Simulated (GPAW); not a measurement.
# A resonance of the B K edge of BP (F-43m) against bond length

The cell was scaled uniformly, with the atoms at fixed fractional places, and the B K spectrum of atom 2 (4 P at 1.97 Å (tetrahedral, site symmetry -43m) at V × 1) was computed each time (GPAW, LDA, full core hole (charged cell), 12-atom cell with 5.6 Å between holes, 5×5×5 k points, dipole transitions, Gaussian full width 0.9 eV up to 4 eV, rising linearly to 3.5 eV at 25 eV). One of the maxima over 12 eV that can be followed through the series is drawn at random; its energy counts from each run's own zero, the lowest empty level, and is refined by a parabola through three grid points.

| volume | nearest distance R (Å) | maximum (eV) |
| --- | --- | --- |
| V × 0.94 | 1.925 | 16.92 |
| V × 0.97 | 1.945 | 16.40 |
| V × 1 | 1.965 | ? |
| V × 1.03 | 1.984 | 15.42 |
| V × 1.06 | 2.004 | 14.96 |

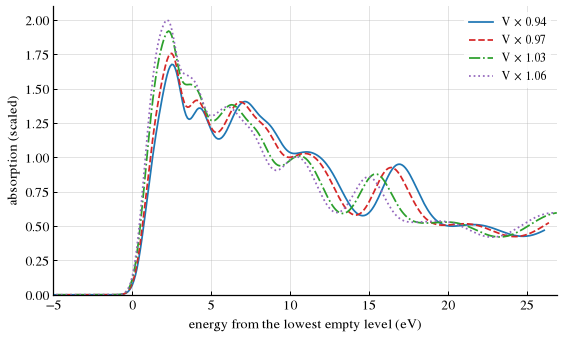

The spectra of the runs whose value is given.

Q: A scattering resonance should follow E = a + b/R². Fit this to the given rows and predict the maximum at V × 1.

With x = 1/R²: 0.26986, 0.26434, 0.25405 and 0.24900 Å⁻², mean 0.25931; the mean of E is 15.925 eV. Σ(x − x̄)(E − Ē) = 0.02549 and Σ(x − x̄)² = 0.0002706, so b = 94.2 eV Å² and a = 15.925 − 94.2 × 0.25931 = -8.51 eV. The line passes the given rows within 0.01 eV. At R = 1.965 Å, x = 0.25899 and E = 15.89 eV. The run gives 15.90 eV: the interpolation misses by -0.01 eV, against a total move of 1.96 eV over the series. The offset a shouldn't be read as the rule's energy origin: the zero itself moves with volume. Over so small a range of R any smooth trend fits this form. The holes are only 5.6 Å apart, so the shape is probably not converged with cell size; no larger cell was run here. The mesh is coarse (0.27 Å⁻¹ between points), so small maxima may be mesh ripples.

Wall times in the study that this comes from, which may hold more runs than are used here (GPAW, LDA, BP, cutoff 430 eV), all on 4 MPI ranks of Intel Xeon Platinum 8488C (Sapphire Rapids), shared host:

| run | atoms | k-mesh | spectrum's k-mesh | empty bands | core hole | wall time |
| --- | --- | --- | --- | --- | --- | --- |
| SCF | 2 | 9×9×9 | – | – | – | 3.5 s |
| core-level spectrum | 12 | 3×4×4 | 5×5×5 | 86 | FCH | 52 s |
| core-level spectrum | 12 | 3×4×4 | 5×5×5 | 81 | FCH | 48 s |
| core-level spectrum | 12 | 3×4×4 | 5×5×5 | 84 | FCH | 52 s |
| core-level spectrum | 12 | 3×4×4 | 5×5×5 | 89 | FCH | 54 s |
| core-level spectrum | 12 | 3×4×4 | 5×5×5 | 91 | FCH | 51 s |

[Hosts, paths, dates, database ids (printed as entryN), source tags and the programs' standing remarks are cut or masked in the printed files.]

[Lists of maxima count a maximum above −3 eV only where it reaches 4 % of the highest in the window and stands out from its surroundings by 2 % of it (1.5 % where it reaches 55 %); shoulders and weaker maxima are passed over, and of the rest the first, up to two pre-edge ones and the few strongest are named.]
